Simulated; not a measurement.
Single-point calculation, with input and output: NiW2B2

- system: NiW2B2 (5 atoms in the cell)
- method: DFT PBE, scalar-relativistic, plane waves, PAW, spin-polarised

The structure derives from a Materials Project entry. Figures and captions count atoms from 1; the log counts them from 0 in places.

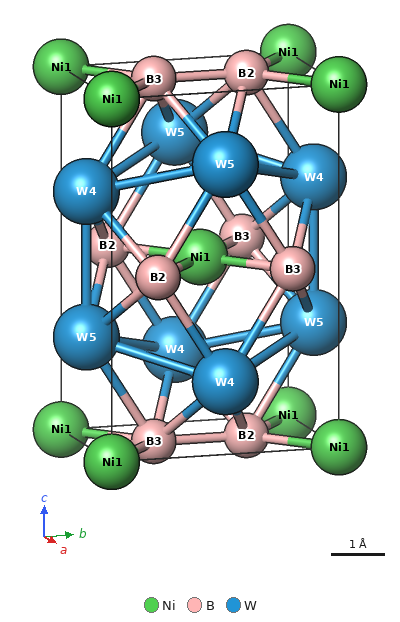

Figure 1. The structure (ball-and-stick view of the cell 2 times as large as that of the calculation, set on its symmetry axes, seen slightly off an axis; atoms are numbered from 1 in the order of the input). An atom can appear more than once, as a periodic image.

## The input
```yaml
crystal:
  lattice:
    - [-1.59608628, 2.27368303, 3.53314149]
    - [1.59608628, -2.27368303, 3.53314149]
    - [1.59608628, 2.27368303, -3.53314149]
  atoms:
    - { symbol: Ni, position: [0.0, 0.0, 0.0], spin: 2.0 }
    - { symbol: B, position: [0.70380702, 0.5, 0.20380702] }
    - { symbol: B, position: [0.29619298, 0.5, 0.79619298] }
    - { symbol: W, position: [0.70059029, 0.20059029, 0.5] }
    - { symbol: W, position: [0.29940971, 0.79940971, 0.5] }
basis:
  ecutwfc: 420
kpoints:
  mp_grid: { grid: [8, 8, 8] }
hamiltonian:
  xc: pbe
scf:
  occupations: { method: gaussian, width: 0.1 }
  lower_state_search: "off"
output:
  forces: true
  stress: true
  eigenvalues: true
  populations: true
magnetization:
  spin_polarized: true
```

Command:
```bash
dft run input.yaml --threads 2 --pin off --max-ram 5120MiB --backend cpu --events-out ev --progress --plain --runs-dir out
```

## The program's output
```
Engine: dft, x86_64-unknown-linux-gnu
Pseudopotentials: kind: paw
Pseudopotential: Ni, paw, valence charge 18, recommended cutoff 420 eV (normal), Ni.paw
Pseudopotential: B, paw, valence charge 3, recommended cutoff 420 eV (normal), B.paw
Pseudopotential: W, paw, valence charge 14, recommended cutoff 420 eV (normal), W.paw
Functional definition: PBE
  parameter kappa = 0.804
  parameter beta = 0.06672455060314922
  exchange = pbe_x(kappa = kappa, mu = beta*pi^2/3)
  correlation = pbe_c(beta = beta)
Crystal: 5 atoms, lattice volume = 51.287 Å³
Basis set: ecut = 420 eV, 997 PW (Γ), exchange–correlation on 64×64×64 points (8 copies of the dense FFT grid, shifted against one another)
Bands: 33, of which v1, the nominal top of the filled ones, is band 26 counted from 1 (25 counted from 0)
Symmetry: 8 space group operations
Space group: Immm (ITA 71), of the structure as read, at distance tolerance 3.7e-5 Å
Magnetic group: BNS 71.533 (UNI 631), of the structure as read, at distance tolerance 3.7e-5 Å
k-points: 95 of 512
Non-local potential: Ni, projectors of the file, l = 0: 3, l = 1: 2, l = 2: 3, l = 3: 1
Non-local potential: B, projectors of the file, l = 0: 2, l = 1: 2, l = 2: 1
Non-local potential: W, projectors of the file, l = 0: 3, l = 1: 2, l = 2: 2, l = 3: 1
PAW form: soft (Blöchl's): semilocal exchange-correlation on the pseudo side does not see the compensation charge
PAW one-centre angular grid: Ni, 590 points (default); XC on 64 Gauss nodes
PAW one-centre angular grid: B, 110 points (default); XC on 64 Gauss nodes
PAW one-centre angular grid: W, 590 points (default); XC on 64 Gauss nodes
Initial density: superposition of atomic densities (chi_scale 0.1, normalization cell)
Starting moments: Σ|m| = 2 μB on 1 of 5 sites
Initial wavefunctions: pseudopotential atomic-orbital guess
Functional: x = pbe(κ = 0.804, μ = 0.2195149727645171), c = pbe(β = 0.06672455060314922)
SCF iter   1: F=—  HF=-26925.146102 eV  |F-HF|=—  |Δ(HF+E_count)|=         —  Δρ=1.39e-1 (↑8.54e-2 ↓1.39e-1)  dr2=1.08e1  dr2_m=4.80e0  M=0.192 μB ∫|m|=0.589 μB  β_m=0.30  ethr=3.10e-3  ⟨swp⟩=5.4  Hψ=23065  notcnv=0
preconditioner: auto → Kerker (q_TF=auto, 2.735 Å⁻¹)  [metal: Δε(μ)=0.010 eV  Ē_g=8.297 eV  σ=0.100 eV  W_gap=0.05  n_scr=14 (ndim 8)  ℏωp=27.4 eV  f_vac=0.000  D(μ)=0.93/eV (n_scr^D=6)]
spin=Collinear: Kerker preconditioning applied to the charge; magnetization (m = ρ↑ − ρ↓) channel mixes plain (no charge-response kernel on spin).
SCF iter   2: F=—  HF=-26923.696302 eV  |F-HF|=—  |Δ(HF+E_count)|=    1.45e0  Δρ=1.13e-1 (↑1.13e-1 ↓7.20e-2)  dr2=3.34e0  dr2_m=3.58e0  M=0.377 μB ∫|m|=0.807 μB  β_m=0.30  ethr=3.10e-3  ⟨swp⟩=2.2  Hψ=10551  notcnv=0  defer=326
SCF iter   3: F=—  HF=-26923.109794 eV  |F-HF|=—  |Δ(HF+E_count)|=   5.87e-1  Δρ=1.16e-1 (↑7.94e-2 ↓1.16e-1)  dr2=2.00e0  dr2_m=4.33e0  M=0.270 μB ∫|m|=0.688 μB  β_m=0.30  ethr=3.10e-3  ⟨swp⟩=2.0  Hψ=9459  notcnv=0  defer=324
SCF iter   4: F=—  HF=-26922.785902 eV  |F-HF|=—  |Δ(HF+E_count)|=   3.24e-1  Δρ=9.11e-2 (↑9.11e-2 ↓8.25e-2)  dr2=6.69e-2  dr2_m=3.53e0  M=0.414 μB ∫|m|=0.826 μB  β_m=0.30  ethr=3.10e-3  ⟨swp⟩=2.2  Hψ=9330  notcnv=0  defer=317
SCF iter   5: F=—  HF=-26923.015562 eV  |F-HF|=—  |Δ(HF+E_count)|=   2.30e-1  Δρ=7.98e-2 (↑6.53e-2 ↓7.98e-2)  dr2=1.08e-1  dr2_m=2.47e0  M=0.279 μB ∫|m|=0.650 μB  β_m=0.30  ethr=1.29e-4  ⟨swp⟩=2.1  Hψ=9542  notcnv=0  defer=319
Mixer restart at iter 5: flushing history
spin-set hold released at iteration 5 (the charge has settled, or the pull on large starting moments outlasts its swing): the magnetisation degrees of freedom join the quasi-Newton model from the next iteration; the mixer history was flushed
SCF iter   6: F=—  HF=-26923.154685 eV  |F-HF|=—  |Δ(HF+E_count)|=   1.39e-1  Δρ=5.92e-2 (↑5.92e-2 ↓5.25e-2)  dr2=1.70e-2  dr2_m=1.46e0  M=0.243 μB ∫|m|=0.569 μB  β_m=0.65  ethr=1.29e-4  ⟨swp⟩=2.0  Hψ=9908  notcnv=0  defer=315
SCF iter   7: F=—  HF=-26924.152917 eV  |F-HF|=—  |Δ(HF+E_count)|=   9.98e-1  Δρ=8.84e-2 (↑4.75e-2 ↓8.84e-2)  dr2=6.63e0  dr2_m=2.01e-1  M=0.026 μB ∫|m|=0.142 μB  β_m=0.36  ethr=3.28e-5  ⟨swp⟩=4.2  Hψ=17422  notcnv=0  defer=313  recentre
SCF iter   8: F=—  HF=-26923.381760 eV  |F-HF|=—  |Δ(HF+E_count)|=   7.71e-1  Δρ=1.59e-2 (↑1.48e-2 ↓1.59e-2)  dr2=3.00e-3  dr2_m=1.11e-1  M=0.069 μB ∫|m|=0.188 μB  β_m=0.72  ethr=3.28e-5  ⟨swp⟩=3.7  Hψ=16327  notcnv=0  defer=318
SCF iter   9: F=—  HF=-26923.400742 eV  |F-HF|=—  |Δ(HF+E_count)|=   1.90e-2  Δρ=1.73e-3 (↑1.73e-3 ↓1.07e-3)  dr2=2.32e-4  dr2_m=8.81e-4  M=0.006 μB ∫|m|=0.030 μB  β_m=0.86  ethr=5.78e-6  ⟨swp⟩=2.1  Hψ=12367  notcnv=0  defer=314
SCF iter  10: F=—  HF=-26923.401661 eV  |F-HF|=—  |Δ(HF+E_count)|=   9.19e-4  Δρ=1.17e-3 (↑1.13e-3 ↓1.17e-3)  dr2=1.92e-3  dr2_m=9.93e-6  M=0.001 μB ∫|m|=0.004 μB  β_m=0.86  ethr=4.46e-7  ⟨swp⟩=2.2  Hψ=10067  notcnv=0  defer=314
SCF iter  11: F=—  HF=-26923.401506 eV  |F-HF|=—  |Δ(HF+E_count)|=   1.56e-4  Δρ=4.13e-4 (↑4.13e-4 ↓3.00e-4)  dr2=2.14e-4  dr2_m=1.82e-6  M=0.000 μB ∫|m|=0.001 μB  β_m=0.93  ethr=4.46e-7  ⟨swp⟩=2.0  Hψ=10908  notcnv=0  defer=314
SCF iter  12: F=—  HF=-26923.401496 eV  |F-HF|=—  |Δ(HF+E_count)|=   1.00e-5  Δρ=1.78e-4 (↑1.78e-4 ↓1.44e-4)  dr2=4.36e-5  dr2_m=1.72e-7  M=0.000 μB ∫|m|=0.000 μB  β_m=0.97  ethr=4.11e-7  ⟨swp⟩=1.0  Hψ=5948  notcnv=0  defer=314
SCF iter  13: F=—  HF=-26923.401498 eV  |F-HF|=—  |Δ(HF+E_count)|=   1.70e-6  Δρ=5.36e-6 (↑5.36e-6 ↓4.11e-6)  dr2=3.36e-8  dr2_m=2.49e-9  M=0.000 μB ∫|m|=0.000 μB  β_m=0.98  ethr=8.39e-8  ⟨swp⟩=1.4  Hψ=6144  notcnv=0  defer=314
iter 14 did not close the SCF: its close was put off for a magnetic moment that had not settled (scf_convergence_deferred on its scf_iter line)
SCF iter  14: F=-26923.401498 eV  HF=-26923.401498 eV  |F-HF|=5.74e-9  |Δ(HF+E_count)|=   5.25e-9  Δρ=2.32e-6 (↑2.32e-6 ↓1.71e-6)  dr2=7.31e-9  dr2_m=2.12e-10  M=0.000 μB ∫|m|=0.000 μB  β_m=0.99  ethr=6.45e-11  ⟨swp⟩=9.2  Hψ=28503  notcnv=0
SCF iter  15: F=-26923.401498 eV  HF=-26923.401498 eV  |F-HF|=5.09e-11  |Δ(HF+E_count)|=  5.09e-10  Δρ=2.32e-7 (↑1.97e-7 ↓2.32e-7)  dr2=9.66e-11  dr2_m=2.82e-12  M=0.000 μB ∫|m|=0.000 μB  ethr=1.41e-11  ⟨swp⟩=2.0  Hψ=16762  notcnv=0
WARN: the starting moments were not kept: the SCF closed with an absolute magnetisation of 2.2e-6 μB, where they sum to 2 μB in size (1 site). That is at most 0.1 of that sum. Measured as dr2_m measures the in/out step, that magnetisation stands 6.6e-13 eV from none, at or under the dr2_threshold of 1.0e-7 eV: it is no larger than a step whose dr2_m would equal this threshold. The system may hold no moment; this SCF shows only that its start led to no more than that. To try another start: raise the starting moments (crystal.atoms[].spin, magnetization.per_species, magnetization.initial_magnetization, or on a non-collinear deck that types none of these the spinor_matrix: blocks that start its atoms; where the total moment is fixed, keep their sum and leave initial_magnetization as it is; typed ones take the place of any that the run laid by itself, positive ones on a crystal's lanthanoids without a Hubbard term where scf.initial_density.shell_occupations: [] is typed) or, if the notice of its spin-set hold's release reads "site moments contracting" or "site moments show no strong build", lengthen the hold (scf.mixing.spin_hold: { on: { confirm: 4 } }). Each may lead to a state that holds a moment. A second SCF, from the converged charge density, with the starting moments and any scf.initial_density.shell_occupations laid on it anew, would have followed, and was not run: the deck does not ask for one (magnetization.retry_lost_moments is false, the default). To let it run, set magnetization.retry_lost_moments: true and run the deck again, where that key's refused combinations let it; where memory then withholds it, that run's warning says so.
SCF 1 converged in 15 iterations: F = -26923.401498 eV  dr2 = 9.66e-11
  greatest PAW one-centre occupation: 1.000 electrons in one spin orbital (limit 2), on the Ni atom at site 0 (counted from 0), in its partial waves of l = 1
```

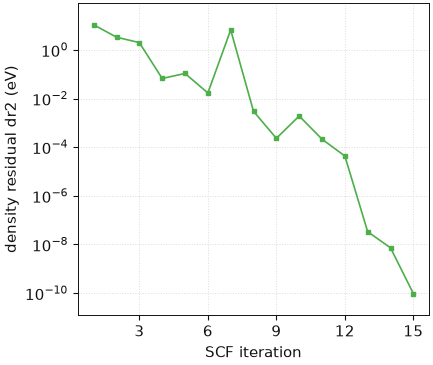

Figure 2. Convergence of the self-consistent field: density residual dr2 against the SCF iteration. The residual falls unevenly and jumps up by a factor of two or more 2 times on the way down.

```
SCF converged after 15 iterations
Magnetization: 0.0000 μB (26.0000 up, 26.0000 down)
Absolute magnetization: 0.0000 μB (∫|ρ↑−ρ↓|, with the PAW one-centre terms)
Spin contamination: 0.0000 ħ² per cell (⟨S²⟩ above its minimum at these occupations)
Per-site moments (μB) at R_I (Å): [(1.9113615533438344e-7, 0.8614858201199204), (-1.1438577107478513e-7, 0.7645977285686364), (-1.1438577105953685e-7, 0.7645977285686364), (4.223718497901828e-7, 0.959940192439404), (4.223718497059569e-7, 0.959940192439404)]
Free energy (F): -26923.401498 eV
Harris-Foulkes:  -26923.401498 eV  (|F-HF|=5.09e-11)
Internal energy: -26923.393911 eV  (E = F + TS)
E sigma→0 (E₀):  -26923.397704 eV
Entropy (-TS):   -0.007587 eV (-1.517 meV/atom)
Fermi energy:    21.310778 eV
--- Per-component energies (eV) ---
  E_band       = -371.330629
  E_kinetic    = 1287.788671
  E_local      = -5260.138945  (includes V_loc(G=0)·N_el)
  E_nonlocal   = 653.771175
  E_hartree    = 2196.531942
  E_xc         = -687.882637
  E_vxc        = -669.875419  (∫ρ·V_xc dr)
  E_paw        = -18909.178573  (= ΣΔE_a)
  E_vpaw       = -775.940038  (= ΣTr[D̂ρ^β])
  E_aug_tail   = 0.000368  (compensation charges beyond the density's cutoff)
  E_ewald      = -6204.285912
  E_smearing   = -0.007587  (= −TS)
  E_closure    = -0.000000  (closes the sum)
  Σ components = -26923.401498   (vs F -26923.401498, Δ=0.00e0)
--- Forces (eV/Å), atoms counted from 1 ---
  atom   1  Ni     0.00000000     0.00000000    -0.00000000
  atom   2  B      0.00000000    -0.06694090     0.00000000
  atom   3  B      0.00000000     0.06694090     0.00000000
  atom   4  W      0.00000000     0.00000000     0.00630834
  atom   5  W      0.00000000     0.00000000    -0.00630834
  max |Σ_I F_I| component: 8.67e-19 eV/Å
--- Stress (GPa, compression-positive) ---
        4.979845       0.000000       0.000000
        0.000000       5.282254       0.000000
        0.000000       0.000000       5.051987
  P = ⅓ Tr σ = 5.1047 GPa (51.047 kbar)
--- Band table (eV; the first three rows and the last of 190) ---
  k-point 0 ↑: bands = ["-82.6434", "-53.0566", "-52.9684", "-43.1694", "-43.0543", "-42.9214", "-17.5891", "-17.5193", "-17.3212", "-17.2223", "-17.0839", "-16.9260", "8.1932", "13.6718", "14.9400", "15.4071", "16.3887", "16.3901", "16.5684", "17.6946", "18.1067", "18.4019", "18.4436", "19.6784", "20.0492", "20.8548", "23.1731", "23.6716", "24.3240", "24.9132", "25.8524", "26.6140", "27.2130"]
  k-point 1 ↑: bands = ["-82.6434", "-53.0505", "-52.9722", "-43.1693", "-43.0554", "-42.9213", "-17.5485", "-17.5259", "-17.3388", "-17.1968", "-17.1468", "-16.9628", "8.5619", "13.2180", "15.1882", "15.7169", "15.9251", "16.5568", "17.0311", "17.4372", "18.0582", "18.4406", "18.5951", "19.7364", "20.0905", "20.3491", "23.0970", "23.3635", "24.1526", "25.4216", "26.0752", "26.4634", "27.1913"]
  k-point 2 ↑: bands = ["-82.6433", "-53.0357", "-52.9813", "-43.1690", "-43.0579", "-42.9211", "-17.5450", "-17.5293", "-17.3340", "-17.2987", "-17.1360", "-17.0084", "9.5309", "12.5481", "15.1466", "16.2626", "16.4297", "16.5580", "16.6776", "17.3187", "17.8660", "18.4545", "18.7308", "19.7127", "19.8127", "20.5204", "22.7351", "22.7867", "23.6485", "25.5143", "25.7060", "27.0454", "27.5556"]
  k-point 94 ↓: bands = ["-82.6434", "-53.0365", "-52.9888", "-43.1695", "-43.0544", "-42.9206", "-17.6281", "-17.5931", "-17.3637", "-17.1639", "-17.0424", "-16.8875", "10.3867", "12.6492", "13.0943", "15.8063", "16.1841", "16.5129", "17.4304", "18.0731", "18.2561", "18.5709", "19.1470", "19.9216", "20.2005", "20.5469", "21.3896", "21.8395", "22.7650", "22.8068", "23.3523", "24.5028", "27.8103"]
--- Löwdin populations: 5 sites ---
  site symbol       q [e]    m [muB]
     0     Ni     17.3142     0.0000
     1      B      3.7401    -0.0000
     2      B      3.7401    -0.0000
     3      W     13.4508     0.0000
     4      W     13.4508     0.0000
  spilling = 0.005843 (of n_electrons = 52.000000)
```

## File populations.tsv
```
# site	symbol	l	j	q_up	q_dn
# orbitals = lowdin
# n_electrons = 52.000000
# spilling = 0.005843
0	Ni	0_3S	-	0.992534	0.992534
0	Ni	0_4S	-	0.267340	0.267340
0	Ni	1_3P	-	2.997454	2.997454
0	Ni	2_3D	-	4.399777	4.399777
1	B	0_2S	-	0.472728	0.472728
1	B	1_2P	-	1.397341	1.397341
2	B	0_2S	-	0.472728	0.472728
2	B	1_2P	-	1.397341	1.397341
3	W	0_5S	-	0.973118	0.973118
3	W	0_6S	-	0.283424	0.283424
3	W	1_5P	-	2.993447	2.993447
3	W	2_5D	-	2.475428	2.475427
4	W	0_5S	-	0.973118	0.973118
4	W	0_6S	-	0.283424	0.283424
4	W	1_5P	-	2.993447	2.993447
4	W	2_5D	-	2.475428	2.475427
```

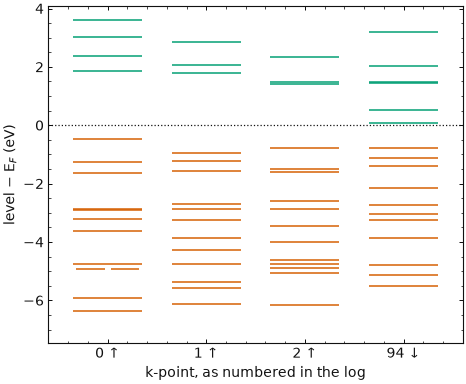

Figure 3. Kohn–Sham levels near the Fermi level (dotted) at the few k-points that the log prints; levels within 0.02 eV of each other stand side by side. The system is metallic on the full mesh.

## Summary

```csv
quantity,value
outcome,converged
space group (tolerance 0.01 Å),Immm (71)
electrons treated,52
free energy,−26923.4015 eV
Fermi energy,21.311 eV
gap on the k-point mesh,none (metallic)
net moment of the cell,0.00 μB
integrated absolute moment,0.00 μB
pressure,5.10 GPa
largest force (length of the vector),0.067 eV/Å
hardware,"2 threads of AMD EPYC (Zen 3), 24 GiB of memory available, shared host"
wall time,14 s (CPU time 27 s)
peak memory,0.6 GiB
```

## Remarks

Warnings of the run: some starting moments were not kept. Spin–orbit coupling is left out, which matters for W. The cell is under a pressure of 5.1 GPa at this level, so it is not at its equilibrium volume.
